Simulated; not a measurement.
# C₂H₇S+: the energy over two coordinates

How do the angle S2–C3–H8 and the dihedral angle C1–S2–C3–H8 shape the energy together? Both are set rigidly from the minimum, the first before the second.

Program: an electronic-structure code, Gaussian basis. Level of theory: single points in def2-TZVPP. These are calculated values, not measurements.

Levels: PBE-D4, r2SCAN-D4, PBE0-D4, Hartree-Fock, MP2, CCSD, CCSD(T).

Correlated methods freeze the cores.

### 1 Starting geometry

SMILES `C[SH+]C`, 10 atoms, charge 1, spin multiplicity 1.

Atoms are counted from 1 here; the program's logs count them from 0.

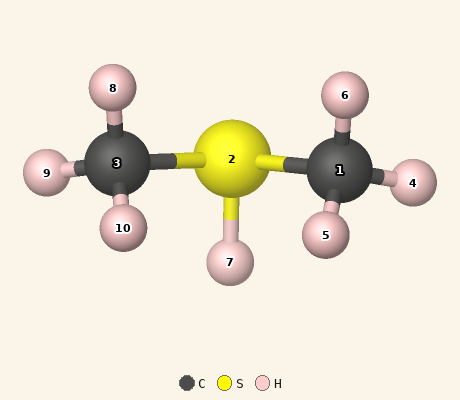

As it starts; carbon dark grey, sulfur yellow, hydrogen pink; atoms are numbered from 1 in the order of the file.

As a file:

```tsv
atom	x (Å)	y (Å)	z (Å)
C1	-1.1580	0.6599	-0.4682
S2	-0.2470	-0.9091	-0.4255
C3	1.0548	-0.5252	0.7788
H4	-1.8649	0.6207	-1.2930
H5	-0.4837	1.5013	-0.5898
H6	-1.7105	0.7510	0.4638
H7	0.4940	-0.6999	-1.5416
H8	0.5993	-0.5000	1.7660
H9	1.7899	-1.3257	0.7519
H10	1.5261	0.4268	0.5576
```

### 2 Relaxation at PBE0-D4

The input, relax/in.yaml:

```yaml
crystal:
  periodic: [false, false, false]
  atoms:
    - {symbol: C, position_ang: [-1.158030, 0.659910, -0.468180]}
    - {symbol: S, position_ang: [-0.246960, -0.909050, -0.425520]}
    - {symbol: C, position_ang: [1.054840, -0.525160, 0.778830]}
    - {symbol: H, position_ang: [-1.864920, 0.620690, -1.293020]}
    - {symbol: H, position_ang: [-0.483740, 1.501340, -0.589850]}
    - {symbol: H, position_ang: [-1.710520, 0.751030, 0.463840]}
    - {symbol: H, position_ang: [0.493980, -0.699860, -1.541600]}
    - {symbol: H, position_ang: [0.599340, -0.500050, 1.766010]}
    - {symbol: H, position_ang: [1.789910, -1.325670, 0.751890]}
    - {symbol: H, position_ang: [1.526110, 0.426830, 0.557600]}
basis:
  gaussian: {orbitals: def2-TZVP}
total_charge: 1
hamiltonian: {xc: pbe0, dispersion: d4}
relax: {f_tol: 0.005, max_steps: 200}
```

The command line of these runs was not kept.

What it wrote, shortened:

```text
Functional definition: PBE0
  name "PBE0"
  cite "Adamo & Barone, J. Chem. Phys. 110, 6158 (1999) doi:10.1063/1.478522"
  cite "Perdew, Burke & Ernzerhof, Phys. Rev. Lett. 77, 3865 (1996) doi:10.1103/PhysRevLett.77.3865"
  parent pbe
[...]
939 factors; their error is unknown
[...]
mean field -13010.85830627 eV, -478.1402236790 hartree, gradient 7.1e-5 eV, S^2 0.000000; 0 other end points of the search recorded, 0 dependent functions left out
[...]
reference -13010.85833413 eV, -478.1402247028 hartree; 17, 17 occupied and 124, 124 virtual orbitals, 939 factors
relax step   1: F+E_penalty+E_count = -13010.96754803 eV  Δ(F+E_penalty+E_count) = +0.000e0 eV  max|allowed force component| = 8.219e-1 eV/Å  Δτ_max = 0.0000 Å  (26 SCF iters, accepted)
[...]
relax step   4: F+E_penalty+E_count = -13010.99926250 eV  Δ(F+E_penalty+E_count) = -5.758e-4 eV  max|allowed force component| = 3.818e-2 eV/Å  Δτ_max = 0.0048 Å  (30 SCF iters, accepted)
[...]
relax step   5: F+E_penalty+E_count = -13010.99937952 eV  Δ(F+E_penalty+E_count) = -1.170e-4 eV  max|allowed force component| = 4.693e-3 eV/Å  Δτ_max = 0.0039 Å  (29 SCF iters, accepted)
939 factors; their error is unknown
[...]
mean field -13010.89044033 eV, -478.1414045838 hartree, gradient 1.4e-5 eV, S^2 0.000000; 1 other end points of the search recorded, 0 dependent functions left out
[...]
reference -13010.89046817 eV, -478.1414056068 hartree; 17, 17 occupied and 124, 124 virtual orbitals, 939 factors
Total energy: -13010.99940735 eV, -478.1454090481 hartree
Atom 0 at    -1.166034     0.673816    -0.471616 Å, force     0.000188     0.000384    -0.000163 eV/Å
Atom 1 at    -0.224555    -0.850736    -0.409729 Å, force    -0.002057     0.000928     0.004693 eV/Å
Atom 2 at     1.070239    -0.522061     0.786102 Å, force     0.000568    -0.001014    -0.000836 eV/Å
Atom 3 at    -1.869232     0.579977    -1.299817 Å, force     0.001084     0.000445     0.000548 eV/Å
Atom 4 at    -0.508991     1.531481    -0.602238 Å, force    -0.001008    -0.000246    -0.000067 eV/Å
Atom 5 at    -1.717779     0.736599     0.466770 Å, force    -0.000366    -0.000404    -0.000780 eV/Å
Atom 6 at     0.490906    -0.707251    -1.545309 Å, force     0.001710    -0.000297    -0.003673 eV/Å
Atom 7 at     0.590711    -0.499435     1.765101 Å, force    -0.000070    -0.000280    -0.000197 eV/Å
Atom 8 at     1.764263    -1.362059     0.741994 Å, force     0.000142     0.001289     0.000215 eV/Å
Atom 9 at     1.570482     0.419678     0.568743 Å, force    -0.000191    -0.000805     0.000260 eV/Å
Dipole moment:     0.127073     0.150158    -0.083113 e Å
```

Run time: 11 s. Hardware: 4 threads, shared host; peak memory 0.28 GiB.

The steps of the relaxation:

```tsv
step	energy from step 1 (eV)	largest force component (eV/Å)
1	0.0000	0.8219
2	-0.0272	0.1737
3	-0.0311	0.0892
4	-0.0317	0.0382
5	-0.0318	0.0047
```

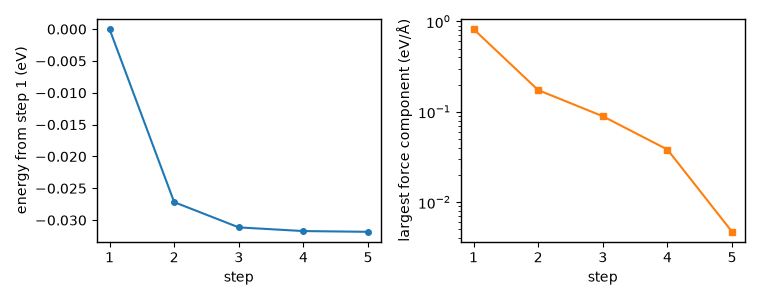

Energy and force, step by step.

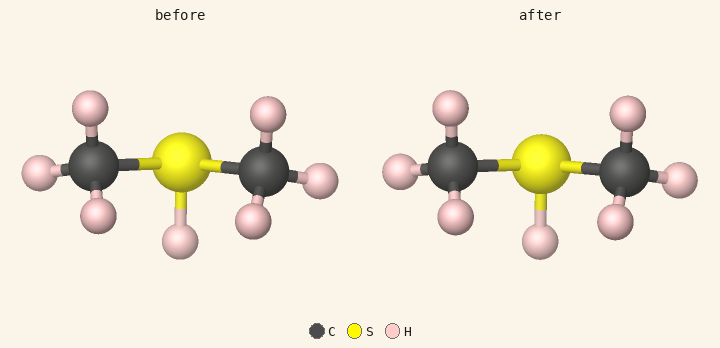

The geometry before (left) and after (right).

Distances of close pairs at the start and the end, largest changes first:

```tsv
bond	before (Å)	after (Å)	change (Å)
C1–S2	1.815	1.793	-0.022
S2–C3	1.815	1.793	-0.022
S2–H7	1.356	1.350	-0.006
C1–H4	1.087	1.091	+0.003
C3–H9	1.087	1.091	+0.003
C3–H10	1.085	1.088	+0.003
C1–H5	1.085	1.088	+0.003
C1–H6	1.087	1.090	+0.003
```

### 3 Reference energies at the minimum

The input, min-pbe-tzvpp/in.yaml:

```yaml
crystal:
  periodic: [false, false, false]
  atoms:
    - {symbol: C, position_ang: [-1.166034, 0.673816, -0.471616]}
    - {symbol: S, position_ang: [-0.224555, -0.850736, -0.409729]}
    - {symbol: C, position_ang: [1.070239, -0.522061, 0.786102]}
    - {symbol: H, position_ang: [-1.869232, 0.579977, -1.299817]}
    - {symbol: H, position_ang: [-0.508991, 1.531481, -0.602238]}
    - {symbol: H, position_ang: [-1.717779, 0.736599, 0.466770]}
    - {symbol: H, position_ang: [0.490906, -0.707251, -1.545309]}
    - {symbol: H, position_ang: [0.590711, -0.499435, 1.765101]}
    - {symbol: H, position_ang: [1.764263, -1.362059, 0.741994]}
    - {symbol: H, position_ang: [1.570482, 0.419678, 0.568743]}
basis:
  gaussian: {orbitals: def2-TZVPP}
total_charge: 1
hamiltonian: {xc: pbe, dispersion: d4}
```

min-r2scan-tzvpp/in.yaml, as changes to min-pbe-tzvpp/in.yaml:

```diff
-hamiltonian: {xc: pbe, dispersion: d4}
+hamiltonian: {xc: r2scan, dispersion: d4}
```

min-pbe0-tzvpp/in.yaml:

```diff
-hamiltonian: {xc: pbe, dispersion: d4}
+hamiltonian: {xc: pbe0, dispersion: d4}
```

min-b3lyp-tzvpp/in.yaml:

```diff
-hamiltonian: {xc: pbe, dispersion: d4}
+hamiltonian: {xc: {name: B3LYP}, dispersion: d4}
```

min-wb97mv-tzvpp/in.yaml:

```diff
-hamiltonian: {xc: pbe, dispersion: d4}
+hamiltonian: {xc: {name: wB97M-V}}
```

min-ccsdt-tzvpp/in.yaml:

```diff
-hamiltonian: {xc: pbe, dispersion: d4}
+correlation: {method: ccsd_t}
```

min-pbe-tzvpp printed:

```text
Functional definition: PBE
  name "PBE"
[... 2 set-up lines as earlier in the session ...]
  parameter kappa = 0.804
  parameter beta = 0.06672455060314922
  exchange = pbe_x(kappa = kappa, mu = beta*pi^2/3)
  correlation = pbe_c(beta = beta)
1057 factors; their error is unknown
mean field evaluation 1: about -12990.9773 eV, gradient 9.2e1 eV
mean field evaluation 2: about -12968.2493 eV, gradient 1.2e2 eV
mean field evaluation 4: about -13009.5015 eV, gradient 6.7e0 eV
mean field evaluation 8: about -13009.6019 eV, gradient 5.6e-2 eV
mean field evaluation 16: about -13009.5799 eV, gradient 2.1e-4 eV
mean field -13009.57988851 eV, -478.0932426928 hartree, gradient 1.4e-5 eV, S^2 0.000000; 0 other end points of the search recorded, 0 dependent functions left out
reference -13009.57992440 eV, -478.0932440118 hartree; 17, 17 occupied and 185, 185 virtual orbitals, 1057 factors
Total energy: -13009.71141054 eV, -478.0980760384 hartree
```

Output in min-r2scan-tzvpp:

```text
Functional definition: r2SCAN
  name "r2SCAN"
  cite "Furness, Kaplan, Ning, Perdew & Sun, J. Phys. Chem. Lett. 11, 8208 (2020) doi:10.1021/acs.jpclett.0c02405"
  cite "Furness, Kaplan, Ning, Perdew & Sun, J. Phys. Chem. Lett. 11, 9248 (2020) doi:10.1021/acs.jpclett.0c03077"
  parent r2scan
  parameter k0 = 0.174
  parameter k1 = 0.065
  parameter a1 = 4.9479
  exchange = r2scan_x(k0 = k0, k1 = k1, a1 = a1)
  correlation = r2scan_c
1057 factors; their error is unknown
mean field evaluation 1: about -13000.3515 eV, gradient 8.2e1 eV
mean field evaluation 2: about -12989.1754 eV, gradient 9.8e1 eV
mean field evaluation 4: about -13015.2963 eV, gradient 3.8e0 eV
mean field evaluation 8: about -13015.3313 eV, gradient 5.5e-2 eV
mean field evaluation 16: about -13015.3080 eV, gradient 1.7e-4 eV
mean field -13015.30795934 eV, -478.3037454130 hartree, gradient 4.0e-5 eV, S^2 0.000000; 0 other end points of the search recorded, 0 dependent functions left out
reference -13015.30797028 eV, -478.3037458153 hartree; 17, 17 occupied and 185, 185 virtual orbitals, 1057 factors
Total energy: -13015.33918166 eV, -478.3048928121 hartree
```

Output in min-pbe0-tzvpp, shortened:

```text
[... 5 set-up lines as earlier in the session ...]
  parameter a = 0.25
[... 2 set-up lines as earlier in the session ...]
  exchange = (1 - a)*pbe_x(kappa = kappa, mu = beta*pi^2/3) + a*exact_x
[... 1 set-up line as earlier in the session ...]
1088 factors; their error is unknown
mean field evaluation 1: about -12999.6758 eV, gradient 7.2e1 eV
mean field evaluation 2: about -12996.4444 eV, gradient 7.5e1 eV
mean field evaluation 4: about -13010.9573 eV, gradient 1.9e0 eV
mean field evaluation 8: about -13010.9629 eV, gradient 9.0e-2 eV
mean field evaluation 16: about -13010.9620 eV, gradient 7.6e-5 eV
mean field -13010.96200400 eV, -478.1440345003 hartree, gradient 7.6e-5 eV, S^2 0.000000; 0 other end points of the search recorded, 0 dependent functions left out
reference -13010.96203123 eV, -478.1440355008 hartree; 17, 17 occupied and 185, 185 virtual orbitals, 1088 factors
Total energy: -13011.07097041 eV, -478.1480389420 hartree
```

min-b3lyp-tzvpp printed, shortened:

```text
Functional definition: B3LYP
  name "B3LYP"
  cite "Stephens, Devlin, Chabalowski & Frisch, J. Phys. Chem. 98, 11623 (1994) doi:10.1021/j100096a001"
  cite "Becke, Phys. Rev. A 38, 3098 (1988) doi:10.1103/PhysRevA.38.3098"
  cite "Lee, Yang & Parr, Phys. Rev. B 37, 785 (1988) doi:10.1103/PhysRevB.37.785"
  cite "Vosko, Wilk & Nusair, Can. J. Phys. 58, 1200 (1980) doi:10.1139/p80-159"
[...]
1069 factors; their error is unknown
[...]
mean field -13018.15978184 eV, -478.4085479571 hartree, gradient 6.9e-5 eV, S^2 0.000000; 0 other end points of the search recorded, 0 dependent functions left out
reference -13018.16001411 eV, -478.4085564928 hartree; 17, 17 occupied and 185, 185 virtual orbitals, 1069 factors
Total energy: -13018.37228181 eV, -478.4163571870 hartree
```

Output in min-wb97mv-tzvpp, shortened:

```text
Functional definition: wB97M-V
  name "wB97M-V"
  cite "Mardirossian & Head-Gordon, J. Chem. Phys. 144, 214110 (2016) doi:10.1063/1.4952647"
  cite "Becke, J. Chem. Phys. 107, 8554 (1997) doi:10.1063/1.475007"
  cite "Vydrov & Van Voorhis, J. Chem. Phys. 133, 244103 (2010) doi:10.1063/1.3521275"
  # Of w^i u^j: cxij and so on, Table III.
[...]
  gx(w, u) = 1 - cx + cx01*u + cx10*w
  gss(w, u) = css00 + css04*u^4 + css10*w + css20*w^2 + css43*w^4*u^3
  gos(w, u) = cos00 + cos10*w + (cos20 + cos21*u)*w^2 + (cos60 + cos61*u)*w^6
[...]
      + integral(e_c_pw_mod_opposite_spin*gos(b97_w_opposite, b97_u_opposite)) + vv10(b, c)
1064 factors; their error is unknown
270 factors; integrals over basis functions are off by at most 1.1e-5 eV
[...]
mean field -13015.21443395 eV, -478.3003084184 hartree, gradient 4.1e-5 eV, S^2 0.000000; 0 other end points of the search recorded, 0 dependent functions left out
reference -13015.21447764 eV, -478.3003100239 hartree; 17, 17 occupied and 185, 185 virtual orbitals, 1064 factors
Total energy: -13015.21447764 eV, -478.3003100239 hartree
```

Output in min-ccsdt-tzvpp, shortened:

```text
Functional definition: HF
  name "HF"
  cite "Fock, Z. Phys. 61, 126 (1930) doi:10.1007/BF01340294"
[... 1 set-up line as earlier in the session ...]
[...]
1146 factors; integrals over basis functions are off by at most 1.0e-3 eV
[...]
mean field -12983.39694215 eV, -477.1310371614 hartree, gradient 7.2e-7 eV, S^2 0.000000; 0 other end points of the search recorded, 0 dependent functions left out
7 core orbitals not correlated: weight in the atoms' cores, before any rotation towards them, 1.000 or more for the frozen orbitals, at most 0.000 for the correlated occupied ones
reference -12983.39694215 eV, -477.1310371614 hartree; 10, 10 occupied and 185, 185 virtual orbitals, 1146 factors
second order -14.42754345 eV of doubles, -0.00000000 eV of singles
cycle   1  -15.26382226 eV  change   -8.4e-1 eV  update   7.5e-2
[...]
cycle   8  -15.70275528 eV  change   -8.4e-6 eV  update   2.4e-5
perturbative correction -0.60775261 eV, -0.0223344964 hartree
Total energy: -12999.70745004 eV, -477.7304372707 hartree
```

They took 1.8 s (min-pbe-tzvpp), 2.4 s (min-r2scan-tzvpp), 2.3 s (min-pbe0-tzvpp), 1.6 s (min-b3lyp-tzvpp), 4.7 s (min-wb97mv-tzvpp), 23 s (min-ccsdt-tzvpp) on 4 threads, shared host; peak memory 2.5 GiB.

At the minimum the angle S2–C3–H8 is 106.6° and the dihedral angle C1–S2–C3–H8 is 72.0°.

### 4 S2–C3–H8 = 82.6°, C1–S2–C3–H8 = 97.2°

The input, ccsdt-tzvpp/in.yaml:

```yaml
crystal:
  periodic: [false, false, false]
  atoms:
    - {symbol: C, position_ang: [-1.449113, 0.720899, 0.438525]}
    - {symbol: S, position_ang: [-0.603446, -0.846342, 0.230988]}
    - {symbol: C, position_ang: [1.070239, -0.522061, 0.786102]}
    - {symbol: H, position_ang: [-2.427350, 0.619285, -0.032575]}
    - {symbol: H, position_ang: [-0.876274, 1.533392, -0.004270]}
    - {symbol: H, position_ang: [-1.577063, 0.865210, 1.511715]}
    - {symbol: H, position_ang: [-0.398884, -0.804744, -1.102592]}
    - {symbol: H, position_ang: [0.696541, -0.957177, 1.713421]}
    - {symbol: H, position_ang: [1.848503, -1.164254, 0.372454]}
    - {symbol: H, position_ang: [1.432384, 0.492172, 0.942763]}
basis:
  gaussian: {orbitals: def2-TZVPP}
total_charge: 1
correlation: {method: ccsd_t}
```

What it wrote, shortened:

```text
[... 4 set-up lines as earlier in the session ...]
[...]
1145 factors; integrals over basis functions are off by at most 1.1e-3 eV
[...]
mean field -12982.63873716 eV, -477.1031736420 hartree, gradient 3.8e-6 eV, S^2 0.000000; 0 other end points of the search recorded, 0 dependent functions left out
7 core orbitals not correlated: weight in the atoms' cores, before any rotation towards them, 1.000 or more for the frozen orbitals, at most 0.000 for the correlated occupied ones
reference -12982.63873716 eV, -477.1031736420 hartree; 10, 10 occupied and 185, 185 virtual orbitals, 1145 factors
second order -14.52967524 eV of doubles, -0.00000000 eV of singles
cycle   1  -15.34777599 eV  change   -8.2e-1 eV  update   7.6e-2
[...]
cycle   9  -15.79191121 eV  change    3.3e-6 eV  update   7.3e-6
perturbative correction -0.62068760 eV, -0.0228098485 hartree
Total energy: -12999.05133597 eV, -477.7063255234 hartree
```

Wall time 27 s (4 threads, shared host); peak memory 2.5 GiB.

The other levels were run on the same coordinates; their logs were not kept, and their results stand in the tables.

### 5 S2–C3–H8 = 82.6°, C1–S2–C3–H8 = 137.2°

Changes to ccsdt-tzvpp/in.yaml since step 4:

```diff
@@ -10,5 +10,5 @@
     - {symbol: H, position_ang: [-0.398884, -0.804744, -1.102592]}
-    - {symbol: H, position_ang: [0.696541, -0.957177, 1.713421]}
-    - {symbol: H, position_ang: [1.848503, -1.164254, 0.372454]}
-    - {symbol: H, position_ang: [1.432384, 0.492172, 0.942763]}
+    - {symbol: H, position_ang: [0.947705, -1.492126, 1.268655]}
+    - {symbol: H, position_ang: [1.851471, -0.590507, 0.028339]}
+    - {symbol: H, position_ang: [1.288511, 0.257076, 1.513880]}
 basis:
```

What it wrote, shortened:

```text
[... 4 set-up lines as earlier in the session ...]
[...]
1146 factors; integrals over basis functions are off by at most 1.1e-3 eV
[...]
mean field -12982.53580876 eV, -477.0993910932 hartree, gradient 8.5e-7 eV, S^2 0.000000; 0 other end points of the search recorded, 0 dependent functions left out
7 core orbitals not correlated: weight in the atoms' cores, before any rotation towards them, 1.000 or more for the frozen orbitals, at most 0.000 for the correlated occupied ones
reference -12982.53580876 eV, -477.0993910932 hartree; 10, 10 occupied and 185, 185 virtual orbitals, 1146 factors
second order -14.53365215 eV of doubles, -0.00000000 eV of singles
cycle   1  -15.35334939 eV  change   -8.2e-1 eV  update   7.6e-2
[...]
cycle   8  -15.79861407 eV  change   -8.6e-6 eV  update   2.5e-5
perturbative correction -0.62092125 eV, -0.0228184350 hartree
Total energy: -12998.95534408 eV, -477.7027978866 hartree
```

Wall time 24 s (4 threads, shared host); peak memory 2.5 GiB.

### 6 S2–C3–H8 = 82.6°, C1–S2–C3–H8 = 177.2°

Changes to ccsdt-tzvpp/in.yaml since step 5:

```diff
@@ -10,5 +10,5 @@
     - {symbol: H, position_ang: [-0.398884, -0.804744, -1.102592]}
-    - {symbol: H, position_ang: [0.947705, -1.492126, 1.268655]}
-    - {symbol: H, position_ang: [1.851471, -0.590507, 0.028339]}
-    - {symbol: H, position_ang: [1.288511, 0.257076, 1.513880]}
+    - {symbol: H, position_ang: [1.194863, -1.585055, 0.577752]}
+    - {symbol: H, position_ang: [1.699552, 0.056083, 0.108660]}
+    - {symbol: H, position_ang: [1.291485, -0.294346, 1.827041]}
 basis:
```

What it wrote, shortened:

```text
[... 4 set-up lines as earlier in the session ...]
[...]
1145 factors; integrals over basis functions are off by at most 1.1e-3 eV
[...]
mean field -12982.66839423 eV, -477.1042635192 hartree, gradient 8.9e-7 eV, S^2 0.000000; 0 other end points of the search recorded, 0 dependent functions left out
7 core orbitals not correlated: weight in the atoms' cores, before any rotation towards them, 1.000 or more for the frozen orbitals, at most 0.000 for the correlated occupied ones
reference -12982.66839423 eV, -477.1042635192 hartree; 10, 10 occupied and 185, 185 virtual orbitals, 1145 factors
second order -14.52035253 eV of doubles, -0.00000000 eV of singles
cycle   1  -15.33953736 eV  change   -8.2e-1 eV  update   7.6e-2
[...]
cycle   8  -15.78348104 eV  change   -9.3e-6 eV  update   2.5e-5
perturbative correction -0.61939509 eV, -0.0227623498 hartree
Total energy: -12999.07127036 eV, -477.7070580988 hartree
```

Wall time 23 s (4 threads, shared host); peak memory 2.5 GiB.

### 7 S2–C3–H8 = 94.6°, C1–S2–C3–H8 = 97.2°

The input, ccsdt-tzvpp/in.yaml:

```yaml
crystal:
  periodic: [false, false, false]
  atoms:
    - {symbol: C, position_ang: [-1.354513, 0.688328, -0.031474]}
    - {symbol: S, position_ang: [-0.446751, -0.855813, -0.109376]}
    - {symbol: C, position_ang: [1.070239, -0.522061, 0.786102]}
    - {symbol: H, position_ang: [-2.213380, 0.586221, -0.695650]}
    - {symbol: H, position_ang: [-0.723176, 1.525578, -0.322647]}
    - {symbol: H, position_ang: [-1.702073, 0.792916, 0.996727]}
    - {symbol: H, position_ang: [0.024406, -0.764230, -1.370976]}
    - {symbol: H, position_ang: [0.716507, -0.955529, 1.721985]}
    - {symbol: H, position_ang: [1.906458, -1.110763, 0.407446]}
    - {symbol: H, position_ang: [1.344410, 0.523441, 0.913049]}
basis:
  gaussian: {orbitals: def2-TZVPP}
total_charge: 1
correlation: {method: ccsd_t}
```

What it wrote, shortened:

```text
[... 4 set-up lines as earlier in the session ...]
[...]
1145 factors; integrals over basis functions are off by at most 9.8e-4 eV
[...]
mean field -12983.17594846 eV, -477.1229157931 hartree, gradient 7.3e-7 eV, S^2 0.000000; 0 other end points of the search recorded, 0 dependent functions left out
7 core orbitals not correlated: weight in the atoms' cores, before any rotation towards them, 1.000 or more for the frozen orbitals, at most 0.000 for the correlated occupied ones
reference -12983.17594846 eV, -477.1229157931 hartree; 10, 10 occupied and 185, 185 virtual orbitals, 1145 factors
second order -14.45984671 eV of doubles, -0.00000000 eV of singles
cycle   1  -15.29132042 eV  change   -8.3e-1 eV  update   7.6e-2
[...]
cycle   8  -15.73190047 eV  change   -7.4e-6 eV  update   2.4e-5
perturbative correction -0.61172031 eV, -0.0224803066 hartree
Total energy: -12999.51956923 eV, -477.7235327783 hartree
```

Run time: 24 s. Hardware: 4 threads, shared host; peak memory 2.5 GiB.

### 8 S2–C3–H8 = 94.6°, C1–S2–C3–H8 = 137.2°

Changes to ccsdt-tzvpp/in.yaml since step 7:

```diff
@@ -10,5 +10,5 @@
     - {symbol: H, position_ang: [0.024406, -0.764230, -1.370976]}
-    - {symbol: H, position_ang: [0.716507, -0.955529, 1.721985]}
-    - {symbol: H, position_ang: [1.906458, -1.110763, 0.407446]}
-    - {symbol: H, position_ang: [1.344410, 0.523441, 0.913049]}
+    - {symbol: H, position_ang: [1.067721, -1.472866, 1.319825]}
+    - {symbol: H, position_ang: [1.935437, -0.480828, 0.123572]}
+    - {symbol: H, position_ang: [1.056801, 0.319158, 1.476412]}
 basis:
```

What it wrote, shortened:

```text
[... 4 set-up lines as earlier in the session ...]
[...]
1144 factors; integrals over basis functions are off by at most 9.5e-4 eV
[...]
mean field -12983.09378233 eV, -477.1198962435 hartree, gradient 7.6e-7 eV, S^2 0.000000; 0 other end points of the search recorded, 0 dependent functions left out
7 core orbitals not correlated: weight in the atoms' cores, before any rotation towards them, 1.000 or more for the frozen orbitals, at most 0.000 for the correlated occupied ones
reference -12983.09378233 eV, -477.1198962435 hartree; 10, 10 occupied and 185, 185 virtual orbitals, 1144 factors
second order -14.46085271 eV of doubles, -0.00000000 eV of singles
cycle   1  -15.29475654 eV  change   -8.3e-1 eV  update   7.6e-2
[...]
cycle   8  -15.73616166 eV  change   -7.5e-6 eV  update   2.4e-5
perturbative correction -0.61146047 eV, -0.0224707579 hartree
Total energy: -12999.44140446 eV, -477.7206602762 hartree
```

It took 23 s on 4 threads, shared host; peak memory 2.5 GiB.

[end of part 1 of 2]
